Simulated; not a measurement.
# H₄NOPSi: single points with varied inputs, part 2 of 2

Gaussian basis; the settings change from run to run.

## (6) r2SCANh/def2-SVPD

This run has charge +1, multiplicity 2.

File in.yaml:

```yaml
crystal:
  periodic: [false, false, false]
  atoms:
    - {symbol: O, position_ang: [-0.397679, 1.835471, -0.764002]}
    - {symbol: Si, position_ang: [0.097763, 0.582379, 0.155840]}
    - {symbol: N, position_ang: [0.436880, -0.907485, -0.557519]}
    - {symbol: P, position_ang: [-0.959278, -1.307487, 0.483650]}
    - {symbol: H, position_ang: [-0.980491, 1.634935, -1.499498]}
    - {symbol: H, position_ang: [1.003083, 1.168665, 1.160182]}
    - {symbol: H, position_ang: [1.202639, -1.519118, -0.781930]}
    - {symbol: H, position_ang: [-0.310715, -1.544462, 1.747577]}
basis:
  gaussian: {orbitals: def2-SVPD}
total_charge: 1
magnetization: {spin_polarized: true, initial_magnetization: 1}
hamiltonian: {xc: {name: r2SCANh}}
output: {forces: true}
```

Started as:

```sh
$ dft run in.yaml --threads 2 --pin off --events-out ev --progress --plain --max-ram 4352MiB
```

Output:

```text
Functional definition: r2SCANh
  name "r2SCANh"
  cite "Bursch, Neugebauer, Ehlert & Grimme, J. Chem. Phys. 156, 134105 (2022) doi:10.1063/5.0086040"
  cite "Furness, Kaplan, Ning, Perdew & Sun, J. Phys. Chem. Lett. 11, 8208 (2020) doi:10.1021/acs.jpclett.0c02405"
  cite "Furness, Kaplan, Ning, Perdew & Sun, J. Phys. Chem. Lett. 11, 9248 (2020) doi:10.1021/acs.jpclett.0c03077"
  parent r2scan
  parameter a = 0.1
  parameter k0 = 0.174
  parameter k1 = 0.065
  parameter a1 = 4.9479
  exchange = (1 - a)*r2scan_x(k0 = k0, k1 = k1, a1 = a1) + a*exact_x
  correlation = r2scan_c
1077 factors; their error is unknown
mean field evaluation 1: about -20728.6097 eV, gradient 7.2e1 eV
mean field evaluation 2: about -20555.8629 eV, gradient 1.7e2 eV
mean field evaluation 4: about -20745.7628 eV, gradient 2.7e1 eV
mean field evaluation 8: about -20749.2776 eV, gradient 3.4e-1 eV
mean field evaluation 16: about -20749.3188 eV, gradient 8.2e-3 eV
mean field -20749.31876056 eV, -762.5234000572 hartree, gradient 4.1e-5 eV, S^2 0.760235; 2 other end points of the search recorded, 0 dependent functions left out
the calculation of the forces begins
reference -20749.31877677 eV, -762.5234006530 hartree; 24, 23 occupied and 99, 100 virtual orbitals, 1077 factors
Total energy: -20749.31877677 eV, -762.5234006530 hartree
Atom 0 at    -0.397679     1.835471    -0.764002 Å, force    -0.114594    -0.680614     0.377325 eV/Å
Atom 1 at     0.097763     0.582379     0.155840 Å, force     0.265329     3.680953    -0.114348 eV/Å
Atom 2 at     0.436880    -0.907485    -0.557519 Å, force    -1.298279    -2.092297     0.271777 eV/Å
Atom 3 at    -0.959278    -1.307487     0.483650 Å, force     0.944191     0.513274    -0.074149 eV/Å
Atom 4 at    -0.980491     1.634935    -1.499498 Å, force    -0.225020     0.294301    -0.422185 eV/Å
Atom 5 at     1.003083     1.168665     1.160182 Å, force    -0.098737    -0.266823     0.084941 eV/Å
Atom 6 at     1.202639    -1.519118    -0.781930 Å, force     0.693198    -0.337003     0.088442 eV/Å
Atom 7 at    -0.310715    -1.544462     1.747577 Å, force    -0.166087    -1.111790    -0.211802 eV/Å
Dipole moment:     0.044228    -0.648456     0.111632 e Å
```

Wall time 12 s (2 threads of Arm Neoverse V1, shared host); peak memory 0.38 GiB.

Largest force 3.692 eV/Å, ⟨S²⟩ 0.760.

## (7) revPBE0/aug-cc-pVTZ

This run has a point charge of 2.00 e beside it.

in.yaml, as its differences from that of step 6:

```diff
@@ -12,6 +12,3 @@
 basis:
-  gaussian: {orbitals: def2-SVPD}
-total_charge: 1
-magnetization: {spin_polarized: true, initial_magnetization: 1}
-hamiltonian: {xc: {name: r2SCANh}}
-output: {forces: true}
+  gaussian: {orbitals: aug-cc-pVTZ, point_charges: [{charge: 2.00, position_ang: [5.532, -0.497, 0.061]}]}
+hamiltonian: {xc: {name: revPBE0}}
```

Same command.

Output:

```text
Functional definition: revPBE0
  name "revPBE0"
  cite "Zhang & Yang, Phys. Rev. Lett. 80, 890 (1998) doi:10.1103/PhysRevLett.80.890"
  cite "Adamo & Barone, J. Chem. Phys. 110, 6158 (1999) doi:10.1063/1.478522"
  cite "Perdew, Burke & Ernzerhof, Phys. Rev. Lett. 77, 3865 (1996) doi:10.1103/PhysRevLett.77.3865"
  parameter a = 0.25
  parameter kappa = 1.245
  parameter beta = 0.06672455060314922
  exchange = (1 - a)*pbe_x(kappa = kappa, mu = beta*pi^2/3) + a*exact_x
  correlation = pbe_c(beta = beta)
1390 factors; their error is unknown
mean field evaluation 1: about -20755.5008 eV, gradient 7.9e1 eV
mean field evaluation 2: about -20700.2350 eV, gradient 1.5e2 eV
mean field evaluation 4: about -20766.3983 eV, gradient 1.6e1 eV
mean field evaluation 8: about -20766.8510 eV, gradient 2.9e-1 eV
mean field evaluation 16: about -20766.9156 eV, gradient 7.5e-4 eV
mean field -20766.91559558 eV, -763.1700718166 hartree, gradient 3.0e-5 eV, S^2 0.000000; 2 other end points of the search recorded, 0 dependent functions left out
reference -20766.91567895 eV, -763.1700748805 hartree; 24, 24 occupied and 260, 260 virtual orbitals, 1390 factors
Total energy: -20766.91567895 eV, -763.1700748805 hartree
```

It took 9.5 s on 2 threads of Arm Neoverse V1, shared host; peak memory 0.61 GiB.

## (8) revPBE/def2-SVP

Options: D3(BJ) dispersion, high accuracy.

in.yaml, as its differences from that of step 7:

```diff
@@ -12,3 +12,4 @@
 basis:
-  gaussian: {orbitals: aug-cc-pVTZ, point_charges: [{charge: 2.00, position_ang: [5.532, -0.497, 0.061]}]}
-hamiltonian: {xc: {name: revPBE0}}
+  gaussian: {orbitals: def2-SVP}
+hamiltonian: {xc: {name: revPBE}, dispersion: d3bj}
+accuracy: high
```

Launched as before.

Output:

```text
Functional definition: revPBE
  name "revPBE"
  cite "Zhang & Yang, Phys. Rev. Lett. 80, 890 (1998) doi:10.1103/PhysRevLett.80.890"
  cite "Perdew, Burke & Ernzerhof, Phys. Rev. Lett. 77, 3865 (1996) doi:10.1103/PhysRevLett.77.3865"
  parameter kappa = 1.245
  parameter beta = 0.06672455060314922
  exchange = pbe_x(kappa = kappa, mu = beta*pi^2/3)
  correlation = pbe_c(beta = beta)
1816 factors; integrals over basis functions are off by at most 3.5e-9 eV
mean field evaluation 1: about -20745.1938 eV, gradient 7.7e1 eV
mean field evaluation 2: about -20685.3284 eV, gradient 1.7e2 eV
mean field evaluation 4: about -20755.9683 eV, gradient 1.2e1 eV
mean field evaluation 8: about -20756.4329 eV, gradient 6.2e-1 eV
mean field evaluation 16: about -20756.4341 eV, gradient 7.4e-5 eV
mean field -20756.43407902 eV, -762.7848831876 hartree, gradient 8.2e-8 eV, S^2 0.000000; 0 other end points of the search recorded, 0 dependent functions left out
reference -20756.43408297 eV, -762.7848833328 hartree; 24, 24 occupied and 60, 60 virtual orbitals, 1816 factors
Total energy: -20756.88420226 eV, -762.8014249116 hartree
```

Run time: 3 s. Hardware: 2 threads of Arm Neoverse V1, shared host; peak memory 0.38 GiB.

## (9) wB97/def2-mTZVPP

Options: atoms shaken by 0.03 Å, the search for lower states set to full.

File in.yaml:

```yaml
crystal:
  periodic: [false, false, false]
  atoms:
    - {symbol: O, position_ang: [-0.368907, 1.846885, -0.764489]}
    - {symbol: Si, position_ang: [0.090851, 0.525149, 0.194708]}
    - {symbol: N, position_ang: [0.410751, -0.910710, -0.613113]}
    - {symbol: P, position_ang: [-0.922714, -1.303616, 0.449418]}
    - {symbol: H, position_ang: [-0.903287, 1.648859, -1.511113]}
    - {symbol: H, position_ang: [1.017663, 1.176693, 1.079662]}
    - {symbol: H, position_ang: [1.192177, -1.484904, -0.778142]}
    - {symbol: H, position_ang: [-0.309774, -1.550586, 1.769819]}
basis:
  gaussian: {orbitals: def2-mTZVPP}
hamiltonian: {xc: {name: wB97}}
scf: {lower_state_search: full}
```

Launched as before.

Output:

```text
Functional definition: wB97
  name "wB97"
  cite "Chai & Head-Gordon, J. Chem. Phys. 128, 084106 (2008) doi:10.1063/1.2834918"
  cite "Becke, J. Chem. Phys. 107, 8554 (1997) doi:10.1063/1.475007"
  parameter omega = 0.4/bohr
  parameter cx1 = 1.13116
  parameter cx2 = -2.74915
  parameter cx3 = 12.0900
  parameter cx4 = -5.71642
  parameter css1 = -2.55352
  parameter css2 = 11.8926
  parameter css3 = -26.9452
  parameter css4 = 17.0927
  parameter cos1 = 3.99051
  parameter cos2 = -17.0066
  parameter cos3 = 1.07292
  parameter cos4 = 8.88211
  # The coefficients of nought are those of the uniform gas.
  exchange = spin_sum(e_x_unif_sr(omega)*poly(b97_u_x, 1, cx1, cx2, cx3, cx4)) + exact_x_lr(omega)
  correlation = spin_sum(e_c_pw_same_spin*poly(b97_u_same, 1, css1, css2, css3, css4))
      + integral(e_c_pw_opposite_spin*poly(b97_u_opposite, 1, cos1, cos2, cos3, cos4))
1028 factors; their error is unknown
451 factors; integrals over basis functions are off by at most 1.7e-5 eV
mean field evaluation 1: about -20763.4243 eV, gradient 6.1e1 eV
mean field evaluation 2: about -20762.5860 eV, gradient 6.4e1 eV
mean field evaluation 4: about -20769.7629 eV, gradient 1.4e0 eV
mean field evaluation 8: about -20769.7686 eV, gradient 3.7e-2 eV
mean field evaluation 16: about -20769.7523 eV, gradient 4.6e-5 eV
mean field -20769.75226803 eV, -763.2743176062 hartree, gradient 4.6e-5 eV, S^2 0.000000; 0 other end points of the search recorded, 0 dependent functions left out
reference -20769.75225919 eV, -763.2743172814 hartree; 24, 24 occupied and 98, 98 virtual orbitals, 1028 factors
Total energy: -20769.75225919 eV, -763.2743172814 hartree
```

It took 4.6 s on 2 threads of Arm Neoverse V1, shared host; peak memory 0.38 GiB.

## (10) B3LYP5/aug-cc-pVTZ

Options: atoms shaken by 0.03 Å, the search for lower states set to off.

File in.yaml:

```yaml
crystal:
  periodic: [false, false, false]
  atoms:
    - {symbol: O, position_ang: [-0.437805, 1.867938, -0.808090]}
    - {symbol: Si, position_ang: [0.097996, 0.595223, 0.081294]}
    - {symbol: N, position_ang: [0.429332, -0.920914, -0.558520]}
    - {symbol: P, position_ang: [-0.898469, -1.328926, 0.519381]}
    - {symbol: H, position_ang: [-0.972678, 1.656728, -1.481178]}
    - {symbol: H, position_ang: [1.017125, 1.214308, 1.169745]}
    - {symbol: H, position_ang: [1.205463, -1.520476, -0.798388]}
    - {symbol: H, position_ang: [-0.334763, -1.540485, 1.751371]}
basis:
  gaussian: {orbitals: aug-cc-pVTZ}
hamiltonian: {xc: {name: B3LYP5}}
scf: {lower_state_search: off}
output: {forces: true}
```

Same command.

Output:

```text
Functional definition: B3LYP5
  name "B3LYP5"
  cite "Stephens, Devlin, Chabalowski & Frisch, J. Phys. Chem. 98, 11623 (1994) doi:10.1021/j100096a001"
  cite "Becke, Phys. Rev. A 38, 3098 (1988) doi:10.1103/PhysRevA.38.3098"
  cite "Lee, Yang & Parr, Phys. Rev. B 37, 785 (1988) doi:10.1103/PhysRevB.37.785"
  cite "Vosko, Wilk & Nusair, Can. J. Phys. 58, 1200 (1980) doi:10.1139/p80-159"
  parameter a0 = 0.2
  parameter ax = 0.72
  parameter ac = 0.81
  exchange = (1 - a0 - ax)*slater_x + ax*b88_x + a0*exact_x
  correlation = (1 - ac)*vwn5_c + ac*lyp_c
these checks for a lower state are left out or cut short: stability, starts, cluster_reference, orbital_swaps, neighbouring_geometries, increment
1375 factors; their error is unknown
mean field evaluation 1: about -20754.3509 eV, gradient 8.7e1 eV
mean field evaluation 2: about -20716.3360 eV, gradient 1.5e2 eV
mean field evaluation 4: about -20767.1933 eV, gradient 1.2e1 eV
mean field evaluation 8: about -20767.4957 eV, gradient 2.5e-1 eV
mean field evaluation 16: about -20767.5393 eV, gradient 2.8e-3 eV
mean field -20767.53932147 eV, -763.1929933204 hartree, gradient 6.3e-6 eV, S^2 0.000000; 0 other end points of the search recorded, 0 dependent functions left out
the calculation of the forces begins
reference -20767.53962120 eV, -763.1930043350 hartree; 24, 24 occupied and 260, 260 virtual orbitals, 1375 factors
Total energy: -20767.53962120 eV, -763.1930043350 hartree
Atom 0 at    -0.437805     1.867938    -0.808090 Å, force     3.093138     0.903318     3.686912 eV/Å
Atom 1 at     0.097996     0.595223     0.081294 Å, force     0.664365     0.896480     1.789537 eV/Å
Atom 2 at     0.429332    -0.920914    -0.558520 Å, force     1.110916    -0.375956    -0.663807 eV/Å
Atom 3 at    -0.898469    -1.328926     0.519381 Å, force    -1.883370     0.020886    -0.997856 eV/Å
Atom 4 at    -0.972678     1.656728    -1.481178 Å, force    -3.192965    -0.987973    -4.034795 eV/Å
Atom 5 at     1.017125     1.214308     1.169745 Å, force    -0.661790    -0.455033    -0.986135 eV/Å
Atom 6 at     1.205463    -1.520476    -0.798388 Å, force    -0.063785     0.134769    -0.060819 eV/Å
Atom 7 at    -0.334763    -1.540485     1.751371 Å, force     0.933489    -0.136491     1.266963 eV/Å
Dipole moment:     0.208896    -0.039278    -0.133695 e Å
Checks for a lower state left out: stability, starts, cluster_reference, orbital_swaps, neighbouring_geometries, increment
```

Run time: 8.5 s. Hardware: 2 threads of Arm Neoverse V1, shared host; peak memory 0.91 GiB.

Largest force 5.239 eV/Å, dipole 1.21 D.

## (11) The runs in one table

```csv
level,charge,multiplicity,geometry,functions,energy (eV),time
r2SCANh/def2-mTZVPP,0,3,"relaxed, point charge",122,-20763.802,9 s
PBE-QIDH/aug-cc-pVTZ,0,1,relaxed,284,-20756.097,36 s
r2SCAN50/aug-cc-pVTZ,0,3,relaxed,284,-20763.250,2.9 min
LC-wPBE/6-31G,0,3,shaken,52,-20751.316,2.9 s
r2SCANh/def2-SVPD,1,2,relaxed,123,-20749.319,12 s
revPBE0/aug-cc-pVTZ,0,1,"relaxed, point charge",284,-20766.916,9.5 s
revPBE/def2-SVP,0,1,relaxed,84,-20756.884,3 s
wB97/def2-mTZVPP,0,1,shaken,122,-20769.752,4.6 s
B3LYP5/aug-cc-pVTZ,0,1,shaken,284,-20767.540,8.5 s
```

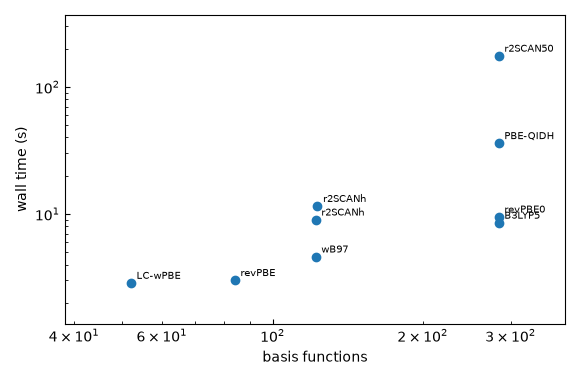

Wall time against the number of basis functions (shared host).

## (12) What came out

This closing draws on all 2 parts.

| quantity | value |
| --- | --- |
| runs | 9 |
| quickest | LC-wPBE/6-31G, 2.9 s |
| slowest | r2SCAN50/aug-cc-pVTZ, 2.9 min |
| spread of total energies, same state and geometry | 0.8 eV |

In words: r2SCAN50/aug-cc-pVTZ took 61 times as long as LC-wPBE/6-31G. The jobs differ in tasks and options as well as level. The totals spread over 1 eV; they can't be compared across methods or bases. At the PBE0-D4/def2-TZVP geometry and in the same state, runs without warnings or point charges leave forces up to 0.31 eV/Å (PBE-QIDH/aug-cc-pVTZ), against 5.2 eV/Å where the atoms were moved.
